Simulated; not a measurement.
# CuO: single-point calculation

CuO (Cccm, 4 atoms in the cell), computed with DFT, PBE, plane waves, PAW, Ueff = 4 eV on Cu d, no spin polarisation.

The structure derives from an entry of the Crystallography Open Database.

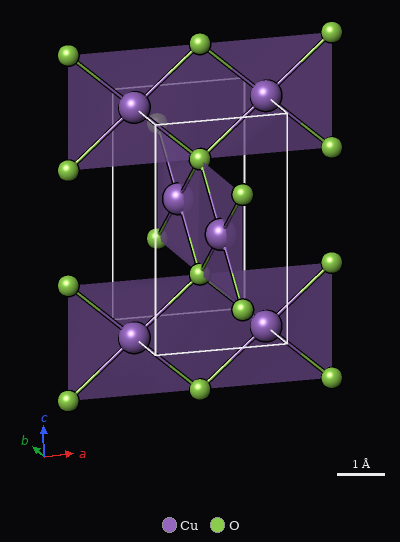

Fig. 1: The input geometry (polyhedral view of the cell of the calculation, seen slightly off an axis; polyhedra are completed across the faces of the cell).

### The input
```yaml
crystal:
  lattice:
    - [2.1198989375, -2.1217135701, 0.1679339283]
    - [2.1198989375, 2.1217135701, 0.1679339283]
    - [-0.4093661635, 0.0, 5.1700278046]
  atoms:
    - { symbol: Cu, position: [0.0, 0.5, 0.0] }
    - { symbol: Cu, position: [0.5, 0.0, 0.5] }
    - { symbol: O, position: [0.4999951745, 0.5000048255, 0.25] }
    - { symbol: O, position: [0.5000048255, 0.4999951745, 0.75] }
basis:
  ecutwfc: 420
kpoints:
  mp_grid: { grid: [9, 9, 5] }
hamiltonian:
  xc: pbe
  hubbard: { sites: [{ species: Cu, l: d, u_eff: 4.0 }] }
scf:
  occupations: { method: gaussian, width: 0.1 }
output:
  forces: true
  eigenvalues: true
  stress: true
```

Launched with:
```bash
dft run input.yaml --threads 1 --pin off --max-ram 2560MiB --backend cpu --events-out ev --progress --plain --runs-dir out
```

### Log
```
Warning: 4 symmetry operations that the atoms keep within the bar at which the run's group was sought (crystal.symmetry.tolerance 1.0e-5, or twice it) were not taken beside the 4 unitary ones that the detection took (of a slab, those that keep its plane). If the more symmetric cell is meant, write the vectors of crystal.lattice to more decimals, or, with the positions in fractional coordinates, give it by lengths and angles (which lays the cell in the standard orientation, to which the deck's other Cartesian keys then refer), with the lengths that are meant to be equal typed equal, the angles likewise, and each angle that the symmetry fixes typed at its exact value (of a frozen-density pass: in the run whose state it reads). The detection then takes those 4 too, where the atoms keep them as a group. The lattice (crystal.lattice as typed, or as saved on a frozen-density pass laid at its state's geometry) misses each of them by more than the tolerance, the farthest off changing a squared length by the fraction 7.4e-5. The run does not impose them: its cell is that one, or, where this deck is also told that its lattice was moved onto its group, that cell laid onto the operations that were taken. If the cell is strained on purpose, what lies past the tolerance is rightly left out.
Cu: projections on atomic orbitals take those of the free atom [Ne] 3s2 3p6 3d10 4s1, of charge +0.00 (hamiltonian.pseudopotentials.projection_atoms); the dataset's partial waves leave at most 2.0e-6 of an orbital's norm unspanned inside its sphere
O: projections on atomic orbitals take those of the free atom [He] 2s2 2p4, of charge +0.00 (hamiltonian.pseudopotentials.projection_atoms); the dataset's partial waves leave at most 1.9e-8 of an orbital's norm unspanned inside its sphere
Engine: dft, aarch64-unknown-linux-gnu
Pseudopotentials: kind: paw
Pseudopotential: Cu, paw, valence charge 19, recommended cutoff 420 eV (normal), Cu.paw
Pseudopotential: O, paw, valence charge 6, recommended cutoff 420 eV (normal), O.paw
Functional definition: PBE
  parameter kappa = 0.804
  parameter beta = 0.06672455060314922
  exchange = pbe_x(kappa = kappa, mu = beta*pi^2/3)
  correlation = pbe_c(beta = beta)
Crystal: 4 atoms, lattice volume = 46.799 Å³
Basis set: ecut = 420 eV, 873 PW (Γ), exchange–correlation on 48×48×72 points (8 copies of the dense FFT grid, shifted against one another)
Bands: 30, of which v1, the nominal top of the filled ones, is band 25 counted from 1 (24 counted from 0)
Symmetry: 4 space group operations
Space group: C2/c (ITA 15), of the structure as read, at distance tolerance 3.6e-5 Å
k-points: 115 of 405
Non-local potential: Cu, projectors of the file, l = 0: 3, l = 1: 2, l = 2: 3, l = 3: 1
Non-local potential: O, projectors of the file, l = 0: 2, l = 1: 2, l = 2: 1
PAW form: soft (Blöchl's): semilocal exchange-correlation on the pseudo side does not see the compensation charge
PAW one-centre angular grid: Cu, 590 points (default); XC on 64 Gauss nodes
PAW one-centre angular grid: O, 110 points (default); XC on 64 Gauss nodes
Initial density: superposition of atomic densities (chi_scale 0.1, normalization cell, long waves of neutral atoms under a Hubbard term (reshape's long-wave potential 0.00 eV rms, cloud 1.98 Å wide))
Initial wavefunctions: pseudopotential atomic-orbital guess
Functional: x = pbe(κ = 0.804, μ = 0.2195149727645171), c = pbe(β = 0.06672455060314922)
SCF iter   1: F=—  HF=-14380.595485 eV  |F-HF|=—  |Δ(HF+E_count)|=         —  Δρ=7.78e-2  dr2=1.97e0  ethr=3.10e-3  ⟨swp⟩=4.8  Hψ=11854  notcnv=0
preconditioner: auto → LDOS  [metal: Δε(μ)=0.048 eV  Ē_g=11.816 eV  σ=0.100 eV  W_gap=0.27  n_scr=16 (ndim 8)  ℏωp=31.7 eV  f_vac=0.022  D(μ)=1.85/eV (n_scr^D=16)  β→1.0]
SCF iter   2: F=—  HF=-14382.823447 eV  |F-HF|=—  |Δ(HF+E_count)|=    2.23e0  Δρ=1.94e-1  dr2=1.03e1  ethr=3.10e-3  ⟨swp⟩=3.0  Hψ=8257  notcnv=0  defer=60  recentre
SCF iter   3: F=—  HF=-14380.648067 eV  |F-HF|=—  |Δ(HF+E_count)|=    2.18e0  Δρ=4.50e-2  dr2=5.62e-1  ethr=3.10e-3  ⟨swp⟩=2.8  Hψ=7988  notcnv=0  defer=17
SCF iter   4: F=—  HF=-14380.700687 eV  |F-HF|=—  |Δ(HF+E_count)|=   5.26e-2  Δρ=2.45e-2  dr2=8.76e-2  ethr=1.12e-3  ⟨swp⟩=2.3  Hψ=5821  notcnv=0  defer=56
SCF iter   5: F=—  HF=-14380.754886 eV  |F-HF|=—  |Δ(HF+E_count)|=   5.42e-2  Δρ=6.87e-3  dr2=7.31e-3  ethr=1.75e-4  ⟨swp⟩=2.0  Hψ=5642  notcnv=0  defer=56
SCF iter   6: F=—  HF=-14380.756865 eV  |F-HF|=—  |Δ(HF+E_count)|=   1.98e-3  Δρ=3.50e-3  dr2=1.52e-3  ethr=1.46e-5  ⟨swp⟩=2.0  Hψ=4774  notcnv=0  defer=56
SCF iter   7: F=—  HF=-14380.757230 eV  |F-HF|=—  |Δ(HF+E_count)|=   3.66e-4  Δρ=1.40e-3  dr2=3.90e-4  ethr=3.03e-6  ⟨swp⟩=2.3  Hψ=5194  notcnv=0  defer=56
SCF iter   8: F=—  HF=-14380.757198 eV  |F-HF|=—  |Δ(HF+E_count)|=   3.19e-5  Δρ=3.37e-4  dr2=1.42e-5  ethr=7.80e-7  ⟨swp⟩=2.6  Hψ=4886  notcnv=0  defer=56
SCF iter   9: F=—  HF=-14380.757201 eV  |F-HF|=—  |Δ(HF+E_count)|=   2.07e-6  Δρ=9.97e-5  dr2=1.09e-6  ethr=2.84e-8  ⟨swp⟩=2.4  Hψ=5186  notcnv=0  defer=56
SCF iter  10: F=—  HF=-14380.757201 eV  |F-HF|=—  |Δ(HF+E_count)|=   7.50e-7  Δρ=3.78e-5  dr2=1.85e-7  ethr=2.18e-9  ⟨swp⟩=1.3  Hψ=3428  notcnv=0  defer=56
SCF iter  11: F=-14380.757201 eV  HF=-14380.757201 eV  |F-HF|=2.00e-11  |Δ(HF+E_count)|=   6.74e-8  Δρ=1.12e-5  dr2=1.63e-8  ethr=2.00e-10  ⟨swp⟩=6.1  Hψ=12568  notcnv=0
SCF 1 converged in 11 iterations: F = -14380.757201 eV  dr2 = 1.63e-8
  greatest PAW one-centre occupation: 1.000 electrons in one spin orbital (limit 2), on the Cu atom at site 0 (counted from 0), in its partial waves of l = 0
```

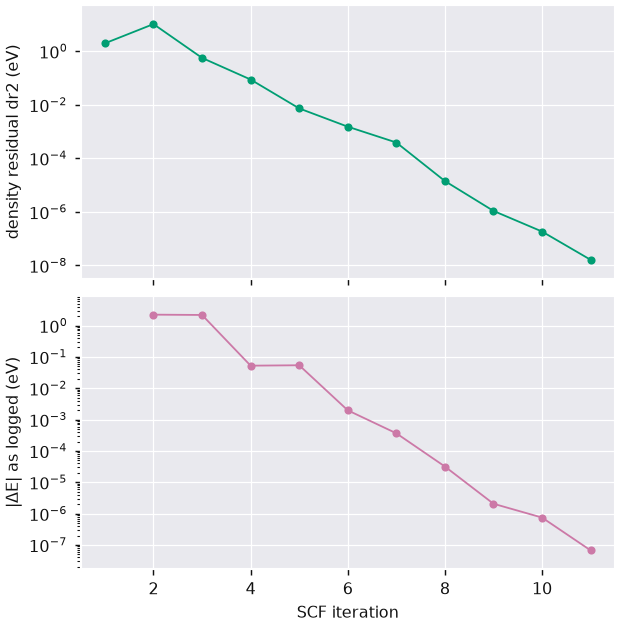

Fig. 2: Convergence of the self-consistent field: density residual dr2 and size of the energy change against the SCF iteration. The residual comes down, with one marked jump up, by a factor of about 5, at step 2.

```
SCF converged after 11 iterations
Free energy (F): -14380.757201 eV
Harris-Foulkes:  -14380.757201 eV  (|F-HF|=2.00e-11)
Internal energy: -14380.745368 eV  (E = F + TS)
E sigma→0 (E₀):  -14380.751285 eV
Entropy (-TS):   -0.011833 eV (-2.958 meV/atom)
Fermi energy:    9.435995 eV
--- Per-component energies (eV) ---
  E_band       = -985.869656
  E_kinetic    = 940.366978
  E_local      = -10380.251689  (includes V_loc(G=0)·N_el)
  E_nonlocal   = 884.995188
  E_hartree    = 4499.368736
  E_xc         = -321.801742
  E_vxc        = -412.883303  (∫ρ·V_xc dr)
  E_hubbard    = 1.647749  (on-site DFT+U / exact-exchange correction)
  E_vhub       = -34.716981  (the Hubbard potential's part of the band-sum identity)
  E_paw        = -3645.602270  (= ΣΔE_a)
  E_vpaw       = -982.131766  (= ΣTr[D̂ρ^β])
  E_aug_tail   = 0.005679  (compensation charges beyond the density's cutoff)
  E_ewald      = -6359.473996
  E_smearing   = -0.011833  (= −TS)
  E_closure    = 0.000000  (closes the sum)
  Σ components = -14380.757201   (vs F -14380.757201, Δ=0.00e0)
--- Forces (eV/Å), atoms counted from 1 ---
  atom   1  Cu    -0.00000000     0.00000000     0.00000000
  atom   2  Cu    -0.00000000     0.00000000    -0.00000000
  atom   3  O     -0.00000000     0.00007917     0.00000000
  atom   4  O      0.00000000    -0.00007917    -0.00000000
  max |Σ_I F_I| component: 2.40e-28 eV/Å
--- Stress (GPa, compression-positive) ---
       -3.475575      -0.000000       0.013200
       -0.000000      -3.437536      -0.000000
        0.013200      -0.000000      -3.654021
  P = ⅓ Tr σ = -3.5224 GPa (-35.224 kbar)
--- Band table (eV; the first three rows and the last of 115) ---
  k-point 0: bands = ["-102.1659", "-102.1653", "-59.6579", "-59.6579", "-59.6483", "-59.6437", "-59.3426", "-59.3426", "-9.6790", "-8.4211", "1.7877", "4.1547", "4.1590", "5.1231", "5.3504", "5.6065", "6.1153", "6.2036", "6.2061", "6.2081", "6.4720", "6.4721", "7.0346", "7.5528", "10.1450", "10.1504", "10.9738", "15.8702", "16.9215", "22.7466"]
  k-point 1: bands = ["-102.1657", "-102.1654", "-59.6579", "-59.6579", "-59.6478", "-59.6442", "-59.3426", "-59.3426", "-9.5769", "-8.5646", "2.1381", "4.1944", "4.1984", "5.0218", "5.3736", "5.4793", "5.7492", "5.7496", "6.1241", "6.1992", "6.9560", "7.0080", "7.0100", "7.1535", "9.9921", "9.9967", "11.5124", "14.8376", "18.2702", "22.8856"]
  k-point 2: bands = ["-102.1656", "-102.1654", "-59.6579", "-59.6579", "-59.6467", "-59.6453", "-59.3426", "-59.3426", "-9.2951", "-8.9116", "3.0685", "4.2401", "4.2750", "4.2767", "5.3921", "5.3923", "5.4155", "5.4229", "6.1472", "6.1759", "6.7767", "6.7979", "7.5303", "7.5316", "9.6990", "9.7013", "12.5423", "13.6468", "20.2790", "22.2796"]
  k-point 114: bands = ["-102.1648", "-102.1647", "-59.6663", "-59.6657", "-59.6446", "-59.6446", "-59.3492", "-59.3489", "-8.5750", "-8.4465", "3.5765", "3.6020", "4.1091", "4.2009", "4.5270", "4.5822", "5.5312", "5.7606", "6.1679", "6.2104", "7.0108", "7.0540", "7.4199", "7.4558", "8.5320", "9.3585", "13.5324", "14.7011", "19.7477", "19.8408"]
Occupation matrices written to [file]
```

### Summary

```json
{"quantity": "outcome", "value": "converged"}
{"quantity": "space group (tolerance 0.01 Å)", "value": "Cccm (66)"}
{"quantity": "electrons treated", "value": "50"}
{"quantity": "free energy", "value": "−14380.7572 eV"}
{"quantity": "Fermi energy", "value": "9.436 eV"}
{"quantity": "gap on the k-point mesh", "value": "none (metallic)"}
{"quantity": "pressure", "value": "−3.52 GPa"}
{"quantity": "largest force (length of the vector)", "value": "under 0.001 eV/Å"}
{"quantity": "hardware", "value": "1 thread of Arm Neoverse V2, 24 GiB of memory available, shared host"}
{"quantity": "wall time", "value": "12 s"}
{"quantity": "peak memory", "value": "0.47 GiB"}
```

### Remarks

Settings chosen away from the usual ones: kpoints.mp_grid.grid set to [9, 9, 5] (from [14, 14, 8]). These settings are looser than, or depart from, a standard set-up, so the numbers are not reference values for this system. Warnings of the run: near-symmetries of the structure were not used. The run has no spin polarisation, so a magnetic state may lie lower.
